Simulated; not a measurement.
## CuAgO2 (Pmmm): ballistic conductance

Wanted: the ballistic conductance of CuAgO2 (Pmmm) along low-index directions, as a figure of merit for narrow wires.

Program: an electronic-structure code. Level of theory: plane-wave DFT, PBEsol, PAW files; ballistic transport by layer matching (Landauer), zero bias. Results are calculated unless marked as measured.

### Step 1. The structure

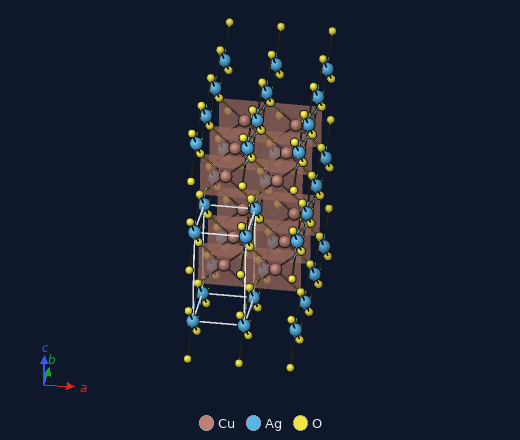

Start, viewed slightly off an axis; copper pink, silver blue, oxygen yellow. 2×3×2 cells are drawn. Some periodic images of atoms are drawn too.

### Step 2. Ground state

A single point of the primitive cell comes first: the pressure and the density of states show where the cell and the Fermi level stand, and the states by energy give velocity sums over the whole Fermi surface.

input.yaml

```yaml
crystal:
  lattice:
    - [2.81644281, 0.0, 0.0]
    - [0.0, 3.35389257, 0.0]
    - [0.0, 0.0, 5.40417723]
  atoms:
    - { symbol: Cu, position: [0.5, 0.5, 0.5] }
    - { symbol: Ag, position: [0.0, 0.0, 0.0] }
    - { symbol: O, position: [0.0, 0.5, 0.27084978] }
    - { symbol: O, position: [0.0, 0.5, 0.72915022] }
hamiltonian:
  xc: pbesol
scf:
  occupations: { method: fermi_dirac, width: 0.1 }
kpoints:
  mp_grid: { grid: [14, 12, 8] }
output:
  states_by_energy: { minimum_broadening: 0.025 }
  dos: { projected: false, e_range: [-8, 6], de: 0.05 }
  forces: true
  stress: true
```

The run is started by

```console
> dft run input.yaml --threads 2 --pin off --max-ram 4096MiB --backend cpu --events-out ev --progress --plain --runs-dir out
```

Numbers of over 12 decimals in the logs are rounded to 6 here.

Output:

```text
Engine: dft, aarch64-unknown-linux-gnu
Pseudopotentials: kind: paw
Pseudopotential: Cu, paw, valence charge 19, recommended cutoff 420 eV (normal), Cu.paw
Pseudopotential: Ag, paw, valence charge 19, recommended cutoff 420 eV (normal), Ag.paw
Pseudopotential: O, paw, valence charge 6, recommended cutoff 420 eV (normal), O.paw
Functional definition: PBEsol
  exchange = pbesol_x
  correlation = pbesol_c
Crystal: 4 atoms, lattice volume = 51.048 Å³
Basis set: ecut = 420 eV, 1017 PW (Γ), exchange–correlation on 40×48×80 points (8 copies of the dense FFT grid, shifted against one another)
Bands: 30, of which v1, the nominal top of the filled ones, is band 25 counted from 1 (24 counted from 0)
Symmetry: 8 space group operations
Space group: Pmmm (ITA 47), of the structure as read, at distance tolerance 3.7e-5 Å
k-points: 280 of 1344
Non-local potential: Cu, projectors of the file, l = 0: 3, l = 1: 2, l = 2: 3, l = 3: 1
Non-local potential: Ag, projectors of the file, l = 0: 3, l = 1: 2, l = 2: 2, l = 3: 1
Non-local potential: O, projectors of the file, l = 0: 2, l = 1: 2, l = 2: 1
PAW form: soft (Blöchl's): semilocal exchange-correlation on the pseudo side does not see the compensation charge
PAW frozen core: Cu, regenerated for the run's functional, and the local potential with it (the file was generated under x = pbe(κ = 0.804, μ = 0.219515), c = pbe(β = 0.066725))
PAW frozen core: Ag, regenerated for the run's functional, and the local potential with it (the file was generated under x = pbe(κ = 0.804, μ = 0.219515), c = pbe(β = 0.066725))
PAW frozen core: O, regenerated for the run's functional, and the local potential with it (the file was generated under x = pbe(κ = 0.804, μ = 0.219515), c = pbe(β = 0.066725))
PAW one-centre angular grid: Cu, 590 points (default); XC on 64 Gauss nodes
PAW one-centre angular grid: Ag, 590 points (default); XC on 64 Gauss nodes
PAW one-centre angular grid: O, 110 points (default); XC on 64 Gauss nodes
Initial density: superposition of atomic densities (neutral atoms: chi_scale 0, normalization atom), corrected by the library's trained network
Initial wavefunctions: pseudopotential atomic-orbital guess
Functional: x = pbesol(κ = 0.804, μ = 0.123457), c = pbesol(β = 0.046)
SCF iter   1: F=—  HF=-15229.190177 eV  |F-HF|=—  |Δ(HF+E_count)|=         —  Δρ=1.81e-2  dr2=1.38e-1  ethr=1.77e-3  ⟨swp⟩=5.2  Hψ=30393  notcnv=0
preconditioner: auto → LDOS  [metal: Δε(μ)=0.012 eV  Ē_g=10.933 eV  σ=0.100 eV  W_gap=0.03  n_scr=16 (ndim 8)  ℏωp=30.3 eV  f_vac=0.082  D(μ)=1.93/eV (n_scr^D=16)  β→1.0]
SCF iter   2: F=—  HF=-15229.192719 eV  |F-HF|=—  |Δ(HF+E_count)|=   2.54e-3  Δρ=2.01e-2  dr2=1.20e-1  ethr=2.76e-4  ⟨swp⟩=2.2  Hψ=17656  notcnv=0
SCF iter   3: F=—  HF=-15229.156142 eV  |F-HF|=—  |Δ(HF+E_count)|=   3.66e-2  Δρ=3.68e-3  dr2=7.42e-3  ethr=2.40e-4  ⟨swp⟩=2.0  Hψ=14003  notcnv=0
SCF iter   4: F=—  HF=-15229.155351 eV  |F-HF|=—  |Δ(HF+E_count)|=   7.91e-4  Δρ=1.57e-3  dr2=1.26e-3  ethr=1.48e-5  ⟨swp⟩=2.2  Hψ=10975  notcnv=0
SCF iter   5: F=—  HF=-15229.155088 eV  |F-HF|=—  |Δ(HF+E_count)|=   2.63e-4  Δρ=5.02e-4  dr2=1.21e-4  ethr=2.53e-6  ⟨swp⟩=2.3  Hψ=12486  notcnv=0
SCF iter   6: F=—  HF=-15229.155070 eV  |F-HF|=—  |Δ(HF+E_count)|=   1.79e-5  Δρ=3.20e-4  dr2=3.49e-5  ethr=2.43e-7  ⟨swp⟩=2.0  Hψ=11643  notcnv=0
SCF iter   7: F=—  HF=-15229.155039 eV  |F-HF|=—  |Δ(HF+E_count)|=   3.09e-5  Δρ=9.26e-5  dr2=3.36e-6  ethr=6.99e-8  ⟨swp⟩=1.1  Hψ=8517  notcnv=0
SCF iter   8: F=—  HF=-15229.155039 eV  |F-HF|=—  |Δ(HF+E_count)|=   2.84e-7  Δρ=2.15e-5  dr2=1.51e-7  ethr=6.72e-9  ⟨swp⟩=1.2  Hψ=8557  notcnv=0
SCF iter   9: F=-15229.155039 eV  HF=-15229.155039 eV  |F-HF|=1.56e-9  |Δ(HF+E_count)|=   4.29e-9  Δρ=2.30e-6  dr2=5.70e-10  ethr=2.00e-10  ⟨swp⟩=4.0  Hψ=25337  notcnv=0
SCF 1 converged in 9 iterations: F = -15229.155039 eV  dr2 = 5.70e-10
  greatest PAW one-centre occupation: 1.001 electrons in one spin orbital (limit 2), on the Ag atom at site 1 (counted from 0), in its partial waves of l = 0
NSCF: frozen V_eff on 8 k-points
SCF converged after 9 iterations
Free energy (F): -15229.155039 eV
Harris-Foulkes:  -15229.155039 eV  (|F-HF|=1.56e-9)
Internal energy: -15229.089863 eV  (E = F + TS)
E sigma→0 (E₀):  -15229.122451 eV
Entropy (-TS):   -0.065176 eV (-16.294 meV/atom)
Fermi energy:    10.729460 eV
--- Per-component energies (eV) ---
  E_band       = -805.884276
  E_kinetic    = 1167.929578
  E_local      = -8275.118310  (includes V_loc(G=0)·N_el)
  E_nonlocal   = 567.564084
  E_hartree    = 3591.925503
  E_xc         = -414.955689
  E_vxc        = -532.162638  (∫ρ·V_xc dr)
  E_paw        = -5758.063267  (= ΣΔE_a)
  E_vpaw       = -917.953662  (= ΣTr[D̂ρ^β])
  E_aug_tail   = 0.005073  (compensation charges beyond the density's cutoff)
  E_ewald      = -6108.976353
  E_core_change = 0.599517  (= ΣΔE_core)
  E_smearing   = -0.065176  (= −TS)
  E_closure    = 0.000000  (closes the sum)
  Σ components = -15229.155039   (vs F -15229.155039, Δ=0.00e0)
--- Forces (eV/Å), atoms counted from 1 ---
  atom   1  Cu     0.00000000     0.00000000     0.00000000
  atom   2  Ag     0.00000000     0.00000000     0.00000000
  atom   3  O      0.00000000     0.00000000    -0.12838174
  atom   4  O      0.00000000     0.00000000     0.12838174
  max |Σ_I F_I| component: 1.30e-29 eV/Å
--- Stress (GPa, compression-positive) ---
       -0.199751       0.000000       0.000000
        0.000000      -2.498696       0.000000
        0.000000       0.000000      -3.041539
  P = ⅓ Tr σ = -1.9133 GPa (-19.133 kbar)
--- Band table (eV; the first three rows and the last of 280) ---
  k-point 0: bands = [... 21 lower, 8.0426, 8.2685, 8.6485, 11.1802, 11.6456, 11.7163, 16.1636, 17.6591, ... 1 higher]
  k-point 1: bands = [... 21 lower, 8.1492, 8.1908, 8.6081, 11.0815, 11.6788, 11.8716, 15.7565, 18.2030, ... 1 higher]
  k-point 2: bands = [... 21 lower, 8.4495, 8.5026, 8.5736, 10.8077, 11.5838, 12.4073, 15.0886, 19.2597, ... 1 higher]
  k-point 279: bands = [... 21 lower, 8.8433, 9.1826, 9.6265, 9.6872, 10.6078, 14.8298, 15.4158, 20.5743, ... 1 higher]
```

Run time: 8.3 min. Hardware: 2 threads of Arm Neoverse V1, shared host; peak memory 1.2 GiB.

Reading the cycles: dr2 is the Hartree energy of the density residual (eV), the measure of convergence; HF is the Harris–Foulkes estimate of the energy, which meets the free energy F at convergence.

This run has no spin polarisation, although Cu can carry a moment.

This step gave:

| Item | Value |
| --- | --- |
| free energy | -15229.1550 eV |
| energy at zero smearing | -15229.1225 eV |
| Fermi energy | 10.73 eV |
| pressure | -1.913 GPa |

The density of states has structure finer than the step of the table below, so its rows give means over 0.5 eV, whole bins alone (the curve runs from -8 to 4.35 eV). Peaks (eV: height): -5.85: 8.75, -4.85: 5.32, -3.25: 8.81, -2.90: 15.0, -2.35: 8.39, -2.05: 8.13, 4.00: 2.18.

Cut short of the highest computed levels, where the bands run out. Table of density of states by energy, zero at the Fermi level; means over each step:

| energy (eV) | density of states (states/eV a cell) |
| --- | --- |
| -7.5 | 0.318 |
| -7.0 | 1.71 |
| -6.5 | 2.46 |
| -6.0 | 5.50 |
| -5.5 | 4.42 |
| -5.0 | 3.78 |
| -4.5 | 3.02 |
| -4.0 | 4.38 |
| -3.5 | 5.54 |
| -3.0 | 9.35 |
| -2.5 | 6.84 |
| -2.0 | 6.94 |
| -1.5 | 1.66 |
| -1.0 | 1.46 |
| -0.5 | 1.66 |
| 0.0 | 2.00 |
| 0.5 | 2.17 |
| 1.0 | 0.802 |
| 1.5 | 0.0896 |
| 2.0 | 0.167 |
| 2.5 | 0.278 |
| 3.0 | 0.522 |
| 3.5 | 1.06 |
| 4.0 | 1.66 |

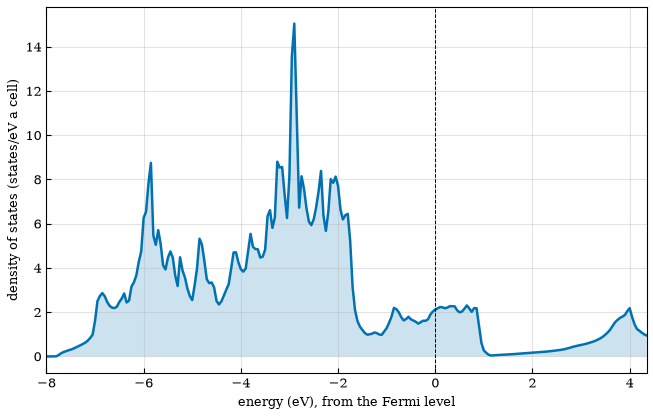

Density of states against energy.

The pressure of -1.9 GPa shows that this functional would shrink the cell, by an amount that the stiffness sets; the lattice is kept as given.

### Step 3. Current along the normal of (100)

System of this step: CuAgO2. The structure is orthorhombic, space group Pmmm (No. 47). Conventional cell: a = 2.816 Å, b = 3.354 Å, c = 5.404 Å, α = 90.00°, β = 90.00°, γ = 90.00°. Ag has 4 O at 2.23 Å nearest. Nearest to O lie 2 Cu at 1.88 Å and 2 Ag at 2.23 Å. Nearest to Cu lie 4 O at 1.88 Å. built on the (1 0 0) plane. Farther neighbours and most contacts between anions are not listed.

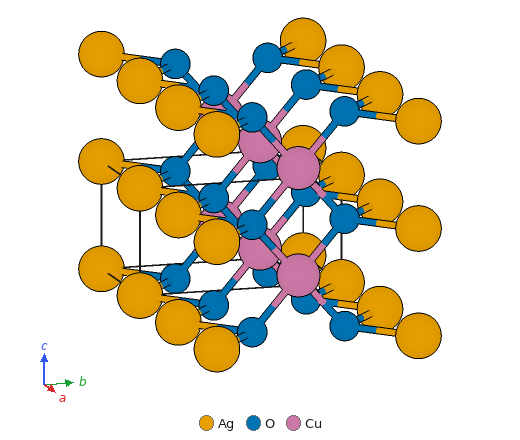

The cell of this step (silver orange, oxygen blue, copper pink). 3×1×2 cells are drawn. Some periodic images of atoms are drawn too.

input.yaml

```yaml
crystal:
  lattice:
    - [3.35389257, 0.0, 0.0]
    - [0.0, 5.40417723, 0.0]
    - [0.0, 0.0, 2.81644281]
  atoms:
    - { symbol: Ag, position: [0.0, 0.0, 0.0] }
    - { symbol: O, position: [0.5, 0.27084978, 0.0] }
    - { symbol: O, position: [0.5, 0.72915022, 0.0] }
    - { symbol: Cu, position: [0.5, 0.5, 0.5] }
hamiltonian:
  xc: pbesol
scf:
  occupations: { method: fermi_dirac, width: 0.1 }
kpoints:
  mp_grid: { grid: [12, 8, 14] }
output:
  transmission:
    leads: [[0, 0]]
    kmesh: [24, 16]
    e_range: [-0.27, 0.27]
    de: 0.036
```

Output:

```text
[...]
Crystal: 4 atoms, lattice volume = 51.048 Å³
Basis set: ecut = 420 eV, 1017 PW (Γ)
Bands: 30, of which v1, the nominal top of the filled ones, is band 25 counted from 1 (24 counted from 0)
Symmetry: 8 space group operations
[...]
k-points: 280 of 1344
[...]
SCF iter   1: F=—  HF=-15229.190232 eV  |F-HF|=—  |Δ(HF+E_count)|=         —  Δρ=1.81e-2  dr2=1.38e-1  ethr=1.77e-3  ⟨swp⟩=5.2  Hψ=30550  notcnv=0
[...]
SCF iter   9: F=-15229.155046 eV  HF=-15229.155046 eV  |F-HF|=1.51e-9  |Δ(HF+E_count)|=   3.45e-9  Δρ=2.24e-6  dr2=5.52e-10  ethr=2.00e-10  ⟨swp⟩=2.1  Hψ=16665  notcnv=0
SCF 1 converged in 9 iterations: F = -15229.155046 eV  dr2 = 5.52e-10
[...]
transmission: 48 of 468 steps passed
transmission: 96 of 468 steps passed
[...]
transmission: 468 of 468 steps passed
SCF converged after 9 iterations
Free energy (F): -15229.155046 eV
[...]
Internal energy: -15229.089870 eV  (E = F + TS)
E sigma→0 (E₀):  -15229.122458 eV
Entropy (-TS):   -0.065176 eV (-16.294 meV/atom)
Fermi energy:    10.729461 eV
[...]
--- Band table (eV; the first three rows and the last of 280) ---
  k-point 0: bands = [... 21 lower, 8.0426, 8.2685, 8.6485, 11.1802, 11.6456, 11.7163, 16.1636, 17.6591, ... 1 higher]
  k-point 1: bands = [... 21 lower, 8.1554, 8.3015, 8.6718, 11.1645, 11.5906, 11.8197, 16.3780, 17.6173, ... 1 higher]
  k-point 2: bands = [... 21 lower, 8.3582, 8.4112, 8.6886, 11.1185, 11.3137, 12.2417, 16.9511, 17.4836, ... 1 higher]
  k-point 279: bands = [... 21 lower, 8.8433, 9.1826, 9.6265, 9.6872, 10.6078, 14.8298, 15.4158, 20.5743, ... 1 higher]
--- Transmission ---
  basis      : 161 plane waves across, 4 finite elements along
  points     : 117, standing for a mesh of 24 x 16
  filling    : by the input's occupations and mesh, since the crystals that have channels conduct as metals do. If one of these is a semiconductor, that mesh has misplaced its level
  energies   : 16 from -0.270000 to 0.270000 eV about the Fermi level, 0.036000 eV apart; the leads are filled to 0.000000 eV, and channels, transmission and decay are at 0.018000 eV
  crystal 0  : Ag1O2Cu1, at the sites [0, 0], period 2.8164 Å: whole cells are its period
    offset         : up to 0.0000 Å between an atom of the period and one for which it stands
    filled         : 5.2 meV under the level at which it is neutral
    channels       : 9.947917e-1 a spin
    conductance    : 4.2822e14 S/m² at 300 K; may be off by some 0.0 % by where its bands' edges are placed, 7.8 % from the k-mesh, 0.2 % from the distance to neutral
    slowest decay  : 0.0700 /Å at (0.0417, 0.1250)
```

Elapsed: 6.9 min, on 2 threads; peak memory 0.55 GiB; 13 min of CPU time.

This step gave:

```yaml
cell_area: 18.13 Å²
ballistic_conductance_of_the_lead: 4.28e14 S/m²
estimated_errors_of_the_lead_s_conductance: 0, 7.8, 0.2 % (band edges, k-mesh, distance from neutral)
lead_conductance_per_cell: 1.002 G₀
```

Per spin. Open channels, zone mean, lead against energy, zero at the Fermi level:

| energy (eV) | open channels, zone mean, lead |
| --- | --- |
| -0.270 | 0.760 |
| -0.234 | 0.859 |
| -0.198 | 0.833 |
| -0.162 | 0.841 |
| -0.126 | 0.872 |
| -0.090 | 0.990 |
| -0.054 | 1 |
| -0.018 | 0.974 |
| 0.018 | 0.995 |
| 0.054 | 1.04 |
| 0.090 | 1.10 |
| 0.126 | 1.12 |
| 0.162 | 1.09 |
| 0.198 | 1.13 |
| 0.234 | 1.17 |
| 0.270 | 1.16 |

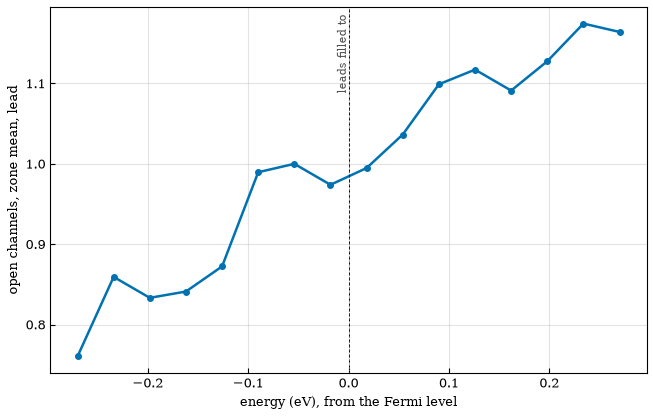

Open channels, zone mean, lead against energy.

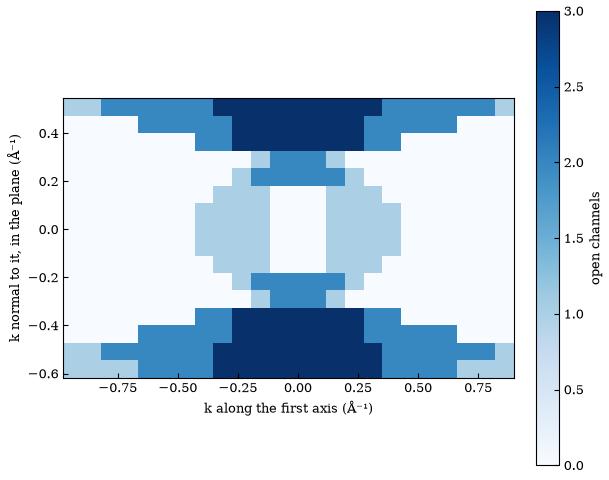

Open channels over k1 and k2. At -0.0180 eV from the Fermi level (the log's summary may quote the solved energy on the other side of it).

K parallel (0, 0); listed up to 1.5 Å⁻¹. Im kz of the slowest decaying states against energy, zero at the Fermi level:

| energy (eV) | decay 1 (Å⁻¹) | decay 2 (Å⁻¹) | decay 3 (Å⁻¹) | decay 4 (Å⁻¹) |
| --- | --- | --- | --- | --- |
| -0.270 | 0.320 | 0.342 | 0.370 | 0.602 |
| -0.234 | 0.318 | 0.335 | 0.374 | 0.578 |
| -0.198 | 0.315 | 0.328 | 0.378 | 0.553 |
| -0.162 | 0.312 | 0.319 | 0.382 | 0.525 |
| -0.126 | 0.309 | 0.310 | 0.385 | 0.494 |
| -0.090 | 0.300 | 0.306 | 0.389 | 0.459 |
| -0.054 | 0.289 | 0.302 | 0.392 | 0.419 |
| -0.018 | 0.277 | 0.299 | 0.372 | 0.395 |
| 0.018 | 0.263 | 0.295 | 0.315 | 0.399 |
| 0.054 | 0.239 | 0.248 | 0.291 | 0.402 |
| 0.090 | 0.109 | 0.230 | 0.287 | 0.405 |
| 0.126 | 0.209 | 0.283 | 0.408 | 0.698 |
| 0.162 | 0.184 | 0.278 | 0.411 | 0.704 |
| 0.198 | 0.152 | 0.273 | 0.414 | 0.710 |
| 0.234 | 0.107 | 0.268 | 0.417 | 0.716 |
| 0.270 | 0.263 | 0.420 | 0.722 | 0.726 |

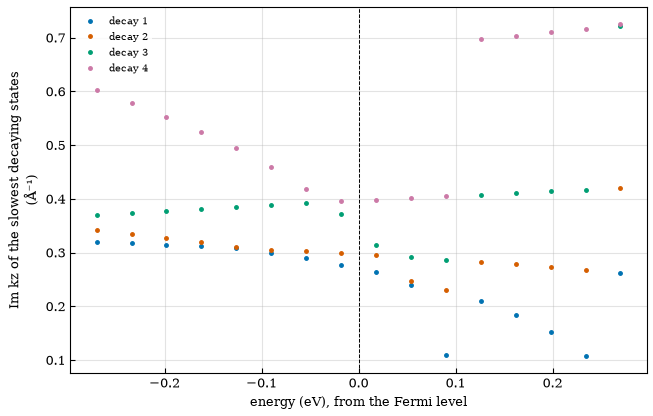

Im kz of the slowest decaying states, plotted against energy.

The program's largest error estimate for it is 7.8 %, from the k-mesh.

By hand: G/A = G0 N/A = 7.748×10⁻⁵ S × 1.002 / 18.13×10⁻²⁰ m² = 0.428×10¹⁵ S/m², with N the thermal mean of the channels per spin.

[end of part 1 of 2]

[Logs are printed without paths, hosts, clocks, repeated set-up lines and the standing remarks that a program may print on its own settings, such as how far it seeks lower states.]

[Hosts, paths, dates, database ids (printed as entryN), source tags and the programs' standing remarks are cut or masked in the printed files.]
